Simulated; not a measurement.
# Charge states of H_F in CsAsF₆

H on an F site (H_F) in CsAsF₆ (R3̄), in a supercell of 64 atoms. The total energies were computed with PBEsol. Formation energies are given with chemical potentials of the pure elements. For F that is the F-rich limit. Other conditions shift all charge states alike, by an amount that depends on the compounds of H too. Each straight piece belongs to one charge state, whose charge is the slope; dots mark the transition levels.

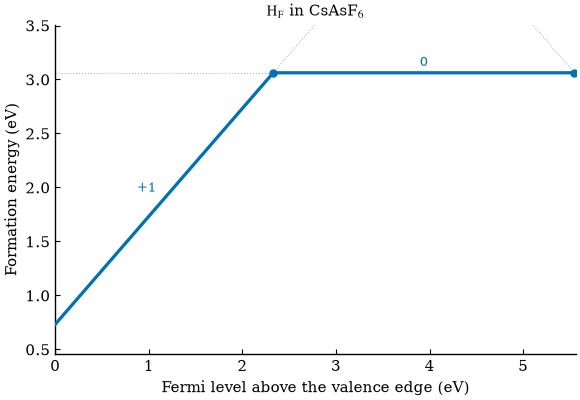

As the Fermi level rises through the gap, the lowest state goes +1 → 0 → −1. The transition levels are ε(+1/0) = 2.33 eV and ε(0/−1) = 5.55 eV above the valence edge. ε(0/−1) lies so close to a band edge that a cell of 64 atoms can't tell it from a shallow level.

| charge state | formation energy at the valence edge (eV) | at the conduction edge (eV) |
| --- | --- | --- |
| +1 | 0.73 | 6.30 |
| 0 | 3.06 | 3.06 |
| −1 | 8.61 | 3.05 |

Charge states from +1 to −1 were run. Charged states carry corrections for the periodic images and the potential's zero, of up to 0.27 eV. The gap of 5.56 eV is that of PBEsol, which is as a rule too small; with a hybrid functional levels can move by an eV or more too. H is taken from the pure element. If one of its compounds is more stable under these conditions, the defect costs more, by the same amount in every charge state. The host's structure is taken as given; whether CsAsF₆ has it at room conditions isn't tested.

Wall times in the study that this comes from, which may hold more runs than are used here, all on 4 threads of Intel Xeon 6975P-C (Granite Rapids), shared host:

| run | level | formula | atoms | charge | k-mesh | cutoff | runs | wall time |
| --- | --- | --- | --- | --- | --- | --- | --- | --- |
| relaxation of atoms | PBEsol, spin-polarised | Cs8As8HF47 | 64 | -1 | 1×1×1 | 420 eV | 1 | 3.4 min |
| relaxation of atoms | PBEsol | Cs8As8HF47 | 64 | 0 | 1×1×1 | 420 eV | 1 | 45 s |
| relaxation of atoms | PBEsol, spin-polarised | Cs8As8HF47 | 64 | +1 | 1×1×1 | 420 eV | 1 | 8.8 min |
| relaxation of atoms | PBEsol, spin-polarised | CsAsF6 | 64 | 0 | 1×1×1 | 420 eV | 1 | 25 s |
| SCF and bands | PBEsol | CsAsF6 | 8 | 0 | 6×6×6 | 420 eV | 2 | 4.7 to 4.8 s each |
| SCF and fields at the nuclei, from a saved state | PBEsol, spin-polarised | Cs8As8HF47 | 64 | -1 | 2×2×2 | 420 eV | 1 | 1.8 min |
| SCF, from a saved state | PBEsol | Cs8As8HF47 | 64 | 0 | 2×2×2 | 420 eV | 3 | 36 to 47 s each |
| SCF and fields at the nuclei, from a saved state | PBEsol, spin-polarised | Cs8As8HF47 | 64 | +1 | 2×2×2 | 420 eV | 1 | 75 s |
| SCF | PBEsol, spin-polarised | CsAsF6 | 64 | 0 | 2×2×2 | 420 eV | 1 | 32 s |
| place-levels (post-processing) | PBEsol | Cs8As8HF47 | 64 | 0 | – | – | 1 | 0.27 s |

Each time is that of one step. Some steps read the files of earlier runs, which need not all be listed here.
